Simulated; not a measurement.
# WH3 (quartet): PBE, r2SCAN, PBE0, B3LYP, wB97M-V, B2PLYP, RPA-PBE over vertical spin and charge gaps, def2-TZVPP

Aim: run WH3 (quartet) with these functionals over vertical spin and charge gaps, and hold them against the top wave-function level at the same points.

Program: an electronic-structure code, Gaussian basis. Level of theory: def2-TZVPP, all electrons in the functionals, frozen cores in the correlation of double hybrids and RPA. These are calculated values, not measurements.

To be run: PBE, r2SCAN, PBE0, B3LYP, wB97M-V, B2PLYP, RPA-PBE, at charge 0, quartet; charge 0, doublet; charge 0, sextet; charge 1, triplet; charge 1, quintet (not every functional at every point).

6 further runs of the same task are left out: 6 set aside as unsound or not needed.

### Step 1. The geometry

The geometry is a PBE0/def2-TZVP stationary point (not a proven minimum). No spin-orbit coupling is included. Elements past krypton take def2 core potentials.

4 atoms, charge 0, spin multiplicity 4.

Atoms are counted from 1 here; the program's logs count them from 0.

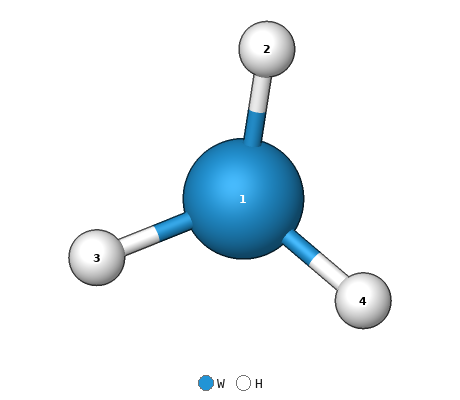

The geometry (tungsten blue, hydrogen white); atoms are numbered from 1 in the order of the file.

No dispersion term is added; wB97M-V holds VV10 nonlocal correlation. B3LYP takes the VWN-RPA correlation.

The geometry shown and the zero of energy belong to the point charge 0, quartet. The yardstick, UCCSD(T), and other wave-function levels (R restricted, U unrestricted, valence and pair active spaces) come from earlier runs.

### Step 2. PBE, charge 0, quartet

Contents of in.yaml:

```yaml
crystal:
  periodic: [false, false, false]
  atoms:
    - {symbol: W, position_ang: [0.000018, 0.000018, -0.007849]}
    - {symbol: H, position_ang: [1.638941, 0.014192, 0.481052]}
    - {symbol: H, position_ang: [-0.834382, 1.411605, 0.478453]}
    - {symbol: H, position_ang: [-0.807904, -1.429056, 0.472050]}
basis:
  gaussian: {orbitals: def2-TZVPP}
magnetization: {spin_polarized: true, initial_magnetization: 3}
hamiltonian: {xc: {name: PBE}}
output: {orbitals: {seedname: orbitals}}
```

On the command line:

```sh
dft run in.yaml --threads 2 --pin off --events-out ev --progress --plain --max-ram 24576MiB --backend cuda --devices 0, --max-vram 18GiB
```

Standard output, shortened:

```text
Functional definition: PBE
  name "PBE"
  cite "Perdew, Burke & Ernzerhof, Phys. Rev. Lett. 77, 3865 (1996) doi:10.1103/PhysRevLett.77.3865"
  parent pbe
[...]
512 factors; their error is unknown
[...]
mean field -1871.92630607 eV, -68.7920229109 hartree, gradient 3.6e-6 eV, S^2 3.773832; 0 other end points of the search recorded, 0 dependent functions left out
reference -1871.92634737 eV, -68.7920244286 hartree; 10, 7 occupied and 88, 91 virtual orbitals, 512 factors
Total energy: -1871.92634737 eV, -68.7920244286 hartree
```

Wall time 13 s (1 × H100 (card shared with other runs) with 2 threads of AMD EPYC 7R13, shared host); peak host memory 0.77 GiB.

From the report: ⟨S²⟩ of the determinant 3.774 (pure quartet: 3.75).

### Step 3. PBE, charge 0, doublet

Edit in.yaml of step 2 so:

```diff
@@ -9,3 +9,3 @@
   gaussian: {orbitals: def2-TZVPP}
-magnetization: {spin_polarized: true, initial_magnetization: 3}
+magnetization: {spin_polarized: true, initial_magnetization: 1}
 hamiltonian: {xc: {name: PBE}}
```

Launched as before.

Standard output, shortened:

```text
Functional definition: PBE
  name "PBE"
  cite "Perdew, Burke & Ernzerhof, Phys. Rev. Lett. 77, 3865 (1996) doi:10.1103/PhysRevLett.77.3865"
  parent pbe
[...]
512 factors; their error is unknown
[...]
mean field -1871.27614495 eV, -68.7681299304 hartree, gradient 4.5e-6 eV, S^2 1.751697; 10 other end points of the search recorded, 0 dependent functions left out
reference -1871.27618590 eV, -68.7681314353 hartree; 9, 8 occupied and 89, 90 virtual orbitals, 512 factors
Total energy: -1871.27618590 eV, -68.7681314353 hartree
```

Run time: 15 s. Hardware: 1 × H100 (card shared with other runs) with 2 threads of AMD EPYC 7R13, shared host; peak host memory 0.79 GiB.

From the report: ⟨S²⟩ of the determinant 1.752 (pure doublet: 0.75). The determinant is far from a pure spin state, so its energy mixes those of several spin states (harmless only where they are near-degenerate, as at dissociation).

From charge 0, quartet: +0.650 eV.

### Step 4. PBE, charge 0, sextet

Edit in.yaml of step 3 so:

```diff
@@ -9,3 +9,3 @@
   gaussian: {orbitals: def2-TZVPP}
-magnetization: {spin_polarized: true, initial_magnetization: 1}
+magnetization: {spin_polarized: true, initial_magnetization: 5}
 hamiltonian: {xc: {name: PBE}}
```

Launched as before.

Standard output, shortened:

```text
Functional definition: PBE
  name "PBE"
  cite "Perdew, Burke & Ernzerhof, Phys. Rev. Lett. 77, 3865 (1996) doi:10.1103/PhysRevLett.77.3865"
  parent pbe
[...]
512 factors; their error is unknown
[...]
mean field -1867.63634727 eV, -68.6343698327 hartree, gradient 6.3e-6 eV, S^2 8.759148; 6 other end points of the search recorded, 0 dependent functions left out
reference -1867.63638966 eV, -68.6343713907 hartree; 11, 6 occupied and 87, 92 virtual orbitals, 512 factors
Total energy: -1867.63638966 eV, -68.6343713907 hartree
```

It took 14 s on 1 × H100 (card shared with other runs) with 2 threads of AMD EPYC 7R13, shared host; peak host memory 0.77 GiB.

From the report: ⟨S²⟩ of the determinant 8.759 (pure sextet: 8.75).

From charge 0, quartet: +4.290 eV.

### Step 5. PBE, charge 1, quintet

Edit in.yaml of step 4 so:

```diff
@@ -9,3 +9,4 @@
   gaussian: {orbitals: def2-TZVPP}
-magnetization: {spin_polarized: true, initial_magnetization: 5}
+total_charge: 1
+magnetization: {spin_polarized: true, initial_magnetization: 4}
 hamiltonian: {xc: {name: PBE}}
```

Same command.

Standard output, shortened:

```text
Functional definition: PBE
  name "PBE"
  cite "Perdew, Burke & Ernzerhof, Phys. Rev. Lett. 77, 3865 (1996) doi:10.1103/PhysRevLett.77.3865"
  parent pbe
[...]
512 factors; their error is unknown
[...]
mean field -1861.01420715 eV, -68.3910106721 hartree, gradient 6.7e-6 eV, S^2 6.006021; 12 other end points of the search recorded, 0 dependent functions left out
reference -1861.01424548 eV, -68.3910120808 hartree; 10, 6 occupied and 88, 92 virtual orbitals, 512 factors
Total energy: -1861.01424548 eV, -68.3910120808 hartree
```

Wall time 21 s (1 × H100 (card shared with other runs) with 2 threads of AMD EPYC 7R13, shared host); peak host memory 0.77 GiB.

From the report: ⟨S²⟩ of the determinant 6.006 (pure quintet: 6.00).

From charge 0, quartet: +10.912 eV.

### Step 6. r2SCAN, charge 0, quartet

Edit in.yaml of step 5 so:

```diff
@@ -9,5 +9,4 @@
   gaussian: {orbitals: def2-TZVPP}
-total_charge: 1
-magnetization: {spin_polarized: true, initial_magnetization: 4}
-hamiltonian: {xc: {name: PBE}}
-output: {orbitals: {seedname: orbitals}}
+magnetization: {spin_polarized: true, initial_magnetization: 3}
+hamiltonian: {xc: {name: r2SCAN}}
+output: {forces: true}
```

Launched as before.

Standard output:

```text
Functional definition: r2SCAN
  name "r2SCAN"
  cite "Furness, Kaplan, Ning, Perdew & Sun, J. Phys. Chem. Lett. 11, 8208 (2020) doi:10.1021/acs.jpclett.0c02405"
  cite "Furness, Kaplan, Ning, Perdew & Sun, J. Phys. Chem. Lett. 11, 9248 (2020) doi:10.1021/acs.jpclett.0c03077"
  parent r2scan
  parameter k0 = 0.174
  parameter k1 = 0.065
  parameter a1 = 4.9479
  exchange = r2scan_x(k0 = k0, k1 = k1, a1 = a1)
  correlation = r2scan_c
512 factors; their error is unknown
mean field evaluation 1: about -1870.7887 eV, gradient 1.4e1 eV
mean field evaluation 2: about -1870.8364 eV, gradient 1.7e1 eV
mean field evaluation 4: about -1872.1479 eV, gradient 2.5e0 eV
mean field evaluation 8: about -1872.1866 eV, gradient 3.3e-2 eV
mean field evaluation 16: about -1872.1808 eV, gradient 2.7e-5 eV
mean field -1872.18078390 eV, -68.8013747987 hartree, gradient 2.7e-5 eV, S^2 3.783194; 0 other end points of the search recorded, 0 dependent functions left out
the calculation of the forces begins
reference -1872.18079870 eV, -68.8013753424 hartree; 10, 7 occupied and 88, 91 virtual orbitals, 512 factors
Total energy: -1872.18079870 eV, -68.8013753424 hartree
Atom 0 at     0.000018     0.000018    -0.007849 Å, force    -0.000001     0.000077    -0.034111 eV/Å
Atom 1 at     1.638941     0.014192     0.481052 Å, force     0.003378     0.000006     0.011394 eV/Å
Atom 2 at    -0.834382     1.411605     0.478453 Å, force    -0.001715     0.002897     0.011365 eV/Å
Atom 3 at    -0.807904    -1.429056     0.472050 Å, force    -0.001661    -0.002979     0.011352 eV/Å
Dipole moment:     0.000751     0.000728    -0.319691 e Å
```

It took 9 s on 1 × H100 (card shared with other runs) with 2 threads of AMD EPYC 7R13, shared host; peak host memory 0.8 GiB.

From the report: ⟨S²⟩ of the determinant 3.783 (pure quartet: 3.75).

### Step 7. r2SCAN, charge 0, doublet

Edit in.yaml of step 6 so:

```diff
@@ -9,4 +9,3 @@
   gaussian: {orbitals: def2-TZVPP}
-magnetization: {spin_polarized: true, initial_magnetization: 3}
+magnetization: {spin_polarized: true, initial_magnetization: 1}
 hamiltonian: {xc: {name: r2SCAN}}
-output: {forces: true}
```

Same command.

Standard output, shortened:

```text
Functional definition: r2SCAN
  name "r2SCAN"
  cite "Furness, Kaplan, Ning, Perdew & Sun, J. Phys. Chem. Lett. 11, 8208 (2020) doi:10.1021/acs.jpclett.0c02405"
  cite "Furness, Kaplan, Ning, Perdew & Sun, J. Phys. Chem. Lett. 11, 9248 (2020) doi:10.1021/acs.jpclett.0c03077"
  parent r2scan
[...]
512 factors; their error is unknown
[...]
mean field -1871.51319928 eV, -68.7768415163 hartree, gradient 9.4e-6 eV, S^2 1.757015; 4 other end points of the search recorded, 0 dependent functions left out
reference -1871.51321440 eV, -68.7768420718 hartree; 9, 8 occupied and 89, 90 virtual orbitals, 512 factors
Total energy: -1871.51321440 eV, -68.7768420718 hartree
```

Wall time 25 s (1 × H100 (card shared with other runs) with 2 threads of AMD EPYC 7R13, shared host); peak host memory 0.81 GiB.

From the report: ⟨S²⟩ of the determinant 1.757 (pure doublet: 0.75). The determinant is far from a pure spin state, so its energy mixes those of several spin states (harmless only where they are near-degenerate, as at dissociation).

From charge 0, quartet: +0.668 eV.

### Step 8. r2SCAN, charge 0, sextet

Edit in.yaml of step 7 so:

```diff
@@ -9,3 +9,4 @@
   gaussian: {orbitals: def2-TZVPP}
-magnetization: {spin_polarized: true, initial_magnetization: 1}
+magnetization: {spin_polarized: true, initial_magnetization: 5}
 hamiltonian: {xc: {name: r2SCAN}}
+output: {forces: true}
```

Launched as before.

Standard output:

```text
Functional definition: r2SCAN
  name "r2SCAN"
  cite "Furness, Kaplan, Ning, Perdew & Sun, J. Phys. Chem. Lett. 11, 8208 (2020) doi:10.1021/acs.jpclett.0c02405"
  cite "Furness, Kaplan, Ning, Perdew & Sun, J. Phys. Chem. Lett. 11, 9248 (2020) doi:10.1021/acs.jpclett.0c03077"
  parent r2scan
  parameter k0 = 0.174
  parameter k1 = 0.065
  parameter a1 = 4.9479
  exchange = r2scan_x(k0 = k0, k1 = k1, a1 = a1)
  correlation = r2scan_c
512 factors; their error is unknown
mean field evaluation 1: about -1866.1042 eV, gradient 1.5e1 eV
mean field evaluation 2: about -1861.0295 eV, gradient 3.1e1 eV
mean field evaluation 4: about -1866.2669 eV, gradient 1.4e1 eV
mean field evaluation 8: about -1867.8014 eV, gradient 9.9e-1 eV
mean field evaluation 16: about -1867.8062 eV, gradient 3.7e-3 eV
mean field evaluation 32: about -1867.8062 eV, gradient 7.2e-5 eV
mean field evaluation 64: about -1866.4301 eV, gradient 1.2e1 eV
mean field evaluation 96: about -1867.7977 eV, gradient 8.4e-1 eV
mean field evaluation 128: about -1867.6228 eV, gradient 1.3e0 eV
mean field evaluation 160: about -1867.6995 eV, gradient 4.4e-1 eV
mean field evaluation 192: about -1867.5828 eV, gradient 4.7e0 eV
mean field -1867.80619510 eV, -68.6406116255 hartree, gradient 3.0e-6 eV, S^2 8.762352; 17 other end points of the search recorded, 0 dependent functions left out
the calculation of the forces begins
reference -1867.80621027 eV, -68.6406121828 hartree; 11, 6 occupied and 87, 92 virtual orbitals, 512 factors
WARN: the results are in doubt because the forces break the atoms' symmetry
Total energy: -1867.80621027 eV, -68.6406121828 hartree
Atom 0 at     0.000018     0.000018    -0.007849 Å, force     0.467213     0.825479    -0.608583 eV/Å
Atom 1 at     1.638941     0.014192     0.481052 Å, force     0.586145     0.952699     0.114047 eV/Å
Atom 2 at    -0.834382     1.411605     0.478453 Å, force     0.513258     0.997146     0.114032 eV/Å
Atom 3 at    -0.807904    -1.429056     0.472050 Å, force    -1.566616    -2.775324     0.380504 eV/Å
Dipole moment:    -0.199915    -0.353375    -0.141993 e Å
In doubt: the forces break the atoms' symmetry
```

Wall time 21 s (1 × H100 (card shared with other runs) with 2 threads of AMD EPYC 7R13, shared host); peak host memory 0.8 GiB.

From the report: ⟨S²⟩ of the determinant 8.762 (pure sextet: 8.75). The program marks this result as in doubt; its last lines say why.

From charge 0, quartet: +4.375 eV.

### Step 9. r2SCAN, charge 1, quintet

Edit in.yaml of step 8 so:

```diff
@@ -9,4 +9,4 @@
   gaussian: {orbitals: def2-TZVPP}
-magnetization: {spin_polarized: true, initial_magnetization: 5}
+total_charge: 1
+magnetization: {spin_polarized: true, initial_magnetization: 4}
 hamiltonian: {xc: {name: r2SCAN}}
-output: {forces: true}
```

The command is unchanged.

Standard output, shortened:

```text
Functional definition: r2SCAN
  name "r2SCAN"
  cite "Furness, Kaplan, Ning, Perdew & Sun, J. Phys. Chem. Lett. 11, 8208 (2020) doi:10.1021/acs.jpclett.0c02405"
  cite "Furness, Kaplan, Ning, Perdew & Sun, J. Phys. Chem. Lett. 11, 9248 (2020) doi:10.1021/acs.jpclett.0c03077"
  parent r2scan
[...]
512 factors; their error is unknown
[...]
mean field -1861.15097210 eV, -68.3960366911 hartree, gradient 3.2e-6 eV, S^2 6.009928; 8 other end points of the search recorded, 0 dependent functions left out
reference -1861.15098496 eV, -68.3960371639 hartree; 10, 6 occupied and 88, 92 virtual orbitals, 512 factors
Total energy: -1861.15098496 eV, -68.3960371639 hartree
```

Wall time 22 s (1 × H100 (card shared with other runs) with 2 threads of AMD EPYC 7R13, shared host); peak host memory 0.8 GiB.

From the report: ⟨S²⟩ of the determinant 6.010 (pure quintet: 6.00).

From charge 0, quartet: +11.030 eV.

### Step 10. PBE0, charge 0, quartet

Edit in.yaml of step 9 so:

```diff
@@ -9,4 +9,4 @@
   gaussian: {orbitals: def2-TZVPP}
-total_charge: 1
-magnetization: {spin_polarized: true, initial_magnetization: 4}
-hamiltonian: {xc: {name: r2SCAN}}
+magnetization: {spin_polarized: true, initial_magnetization: 3}
+hamiltonian: {xc: {name: PBE0}}
+output: {forces: true, orbitals: {seedname: orbitals}}
```

The command is unchanged.

Standard output, shortened:

```text
Functional definition: PBE0
  name "PBE0"
  cite "Adamo & Barone, J. Chem. Phys. 110, 6158 (1999) doi:10.1063/1.478522"
  cite "Perdew, Burke & Ernzerhof, Phys. Rev. Lett. 77, 3865 (1996) doi:10.1103/PhysRevLett.77.3865"
  parent pbe
[...]
577 factors; their error is unknown
[...]
mean field -1870.78296211 eV, -68.7500057953 hartree, gradient 4.4e-5 eV, S^2 3.779021; 0 other end points of the search recorded, 0 dependent functions left out
[...]
Total energy: -1870.78299195 eV, -68.7500068918 hartree
Atom 0 at     0.000018     0.000018    -0.007849 Å, force     0.000009     0.000002    -0.000859 eV/Å
Atom 1 at     1.638941     0.014192     0.481052 Å, force    -0.005678    -0.000054     0.000271 eV/Å
Atom 2 at    -0.834382     1.411605     0.478453 Å, force     0.002880    -0.004897     0.000283 eV/Å
Atom 3 at    -0.807904    -1.429056     0.472050 Å, force     0.002788     0.004949     0.000305 eV/Å
Dipole moment:     0.000784     0.000764    -0.335813 e Å
```

Wall time 7 s (1 × H100 (card shared with other runs) with 2 threads of AMD EPYC 7R13, shared host); peak host memory 0.78 GiB.

From the report: ⟨S²⟩ of the determinant 3.779 (pure quartet: 3.75).

### Step 11. PBE0, charge 0, doublet

Edit in.yaml of step 10 so:

```diff
@@ -9,4 +9,4 @@
   gaussian: {orbitals: def2-TZVPP}
-magnetization: {spin_polarized: true, initial_magnetization: 3}
+magnetization: {spin_polarized: true, initial_magnetization: 1}
 hamiltonian: {xc: {name: PBE0}}
-output: {forces: true, orbitals: {seedname: orbitals}}
+output: {orbitals: {seedname: orbitals}}
```

Same command.

Standard output, shortened:

```text
Functional definition: PBE0
  name "PBE0"
  cite "Adamo & Barone, J. Chem. Phys. 110, 6158 (1999) doi:10.1063/1.478522"
  cite "Perdew, Burke & Ernzerhof, Phys. Rev. Lett. 77, 3865 (1996) doi:10.1103/PhysRevLett.77.3865"
  parent pbe
[...]
577 factors; their error is unknown
[...]
mean field -1870.07646834 eV, -68.7240426280 hartree, gradient 1.7e-6 eV, S^2 1.754820; 12 other end points of the search recorded, 0 dependent functions left out
reference -1870.07649781 eV, -68.7240437112 hartree; 9, 8 occupied and 89, 90 virtual orbitals, 577 factors
Total energy: -1870.07649781 eV, -68.7240437112 hartree
```

It took 13 s on 1 × H100 (card shared with other runs) with 2 threads of AMD EPYC 7R13, shared host; peak host memory 0.79 GiB.

From the report: ⟨S²⟩ of the determinant 1.755 (pure doublet: 0.75). The determinant is far from a pure spin state, so its energy mixes those of several spin states (harmless only where they are near-degenerate, as at dissociation).

From charge 0, quartet: +0.706 eV.

### Step 12. PBE0, charge 0, sextet

Edit in.yaml of step 11 so:

```diff
@@ -9,4 +9,4 @@
   gaussian: {orbitals: def2-TZVPP}
-magnetization: {spin_polarized: true, initial_magnetization: 1}
+magnetization: {spin_polarized: true, initial_magnetization: 5}
 hamiltonian: {xc: {name: PBE0}}
-output: {orbitals: {seedname: orbitals}}
+output: {forces: true, orbitals: {seedname: orbitals}}
```

Launched as before.

Standard output, shortened:

```text
Functional definition: PBE0
  name "PBE0"
  cite "Adamo & Barone, J. Chem. Phys. 110, 6158 (1999) doi:10.1063/1.478522"
  cite "Perdew, Burke & Ernzerhof, Phys. Rev. Lett. 77, 3865 (1996) doi:10.1103/PhysRevLett.77.3865"
  parent pbe
[...]
577 factors; their error is unknown
[...]
mean field -1866.38225128 eV, -68.5882826553 hartree, gradient 6.4e-8 eV, S^2 8.768287; 12 other end points of the search recorded, 0 dependent functions left out
[...]
WARN: the results are in doubt because the forces break the atoms' symmetry
[...]
Total energy: -1866.38228246 eV, -68.5882838011 hartree
Atom 0 at     0.000018     0.000018    -0.007849 Å, force    -0.374404     0.639251    -0.722943 eV/Å
Atom 1 at     1.638941     0.014192     0.481052 Å, force     2.228944     1.013687     0.321663 eV/Å
Atom 2 at    -0.834382     1.411605     0.478453 Å, force     0.112652    -0.191604     0.095056 eV/Å
Atom 3 at    -0.807904    -1.429056     0.472050 Å, force    -1.967192    -1.461335     0.306224 eV/Å
Dipole moment:     0.199516    -0.337261    -0.157975 e Å
In doubt: the forces break the atoms' symmetry
```

Run time: 18 s. Hardware: 1 × H100 (card shared with other runs) with 2 threads of AMD EPYC 7R13, shared host; peak host memory 0.8 GiB.

From the report: ⟨S²⟩ of the determinant 8.768 (pure sextet: 8.75). The program marks this result as in doubt; its last lines say why.

From charge 0, quartet: +4.401 eV.

### Step 13. PBE0, charge 1, quintet

Edit in.yaml of step 12 so:

```diff
@@ -9,4 +9,5 @@
   gaussian: {orbitals: def2-TZVPP}
-magnetization: {spin_polarized: true, initial_magnetization: 5}
+total_charge: 1
+magnetization: {spin_polarized: true, initial_magnetization: 4}
 hamiltonian: {xc: {name: PBE0}}
-output: {forces: true, orbitals: {seedname: orbitals}}
+output: {orbitals: {seedname: orbitals}}
```

Same command.

Standard output, shortened:

```text
Functional definition: PBE0
  name "PBE0"
  cite "Adamo & Barone, J. Chem. Phys. 110, 6158 (1999) doi:10.1063/1.478522"
  cite "Perdew, Burke & Ernzerhof, Phys. Rev. Lett. 77, 3865 (1996) doi:10.1103/PhysRevLett.77.3865"
  parent pbe
[...]
577 factors; their error is unknown
[...]
mean field -1859.71099377 eV, -68.3431184638 hartree, gradient 7.5e-6 eV, S^2 6.013095; 6 other end points of the search recorded, 0 dependent functions left out
reference -1859.71102190 eV, -68.3431194974 hartree; 10, 6 occupied and 88, 92 virtual orbitals, 577 factors
Total energy: -1859.71102190 eV, -68.3431194974 hartree
```

Wall time 19 s (1 × H100 (card shared with other runs) with 2 threads of AMD EPYC 7R13, shared host); peak host memory 0.79 GiB.

From the report: ⟨S²⟩ of the determinant 6.013 (pure quintet: 6.00).

From charge 0, quartet: +11.072 eV.

### Step 14. B3LYP, charge 0, quartet

Edit in.yaml of step 13 so:

```diff
@@ -9,5 +9,3 @@
   gaussian: {orbitals: def2-TZVPP}
-total_charge: 1
-magnetization: {spin_polarized: true, initial_magnetization: 4}
-hamiltonian: {xc: {name: PBE0}}
-output: {orbitals: {seedname: orbitals}}
+magnetization: {spin_polarized: true, initial_magnetization: 3}
+hamiltonian: {xc: {name: B3LYP}}
```

The command is unchanged.

Standard output, shortened:

```text
Functional definition: B3LYP
  name "B3LYP"
  cite "Stephens, Devlin, Chabalowski & Frisch, J. Phys. Chem. 98, 11623 (1994) doi:10.1021/j100096a001"
  cite "Becke, Phys. Rev. A 38, 3098 (1988) doi:10.1103/PhysRevA.38.3098"
  cite "Lee, Yang & Parr, Phys. Rev. B 37, 785 (1988) doi:10.1103/PhysRevB.37.785"
  cite "Vosko, Wilk & Nusair, Can. J. Phys. 58, 1200 (1980) doi:10.1139/p80-159"
[...]
557 factors; their error is unknown
[...]
mean field -1872.01131552 eV, -68.7951469507 hartree, gradient 7.4e-5 eV, S^2 3.769487; 0 other end points of the search recorded, 0 dependent functions left out
reference -1872.01153697 eV, -68.7951550887 hartree; 10, 7 occupied and 88, 91 virtual orbitals, 557 factors
Total energy: -1872.01153697 eV, -68.7951550887 hartree
```

It took 8 s on 1 × H100 (card shared with other runs) with 2 threads of AMD EPYC 7R13, shared host; peak host memory 0.78 GiB.

From the report: ⟨S²⟩ of the determinant 3.769 (pure quartet: 3.75).

(Part 1 of 3 ends here.)
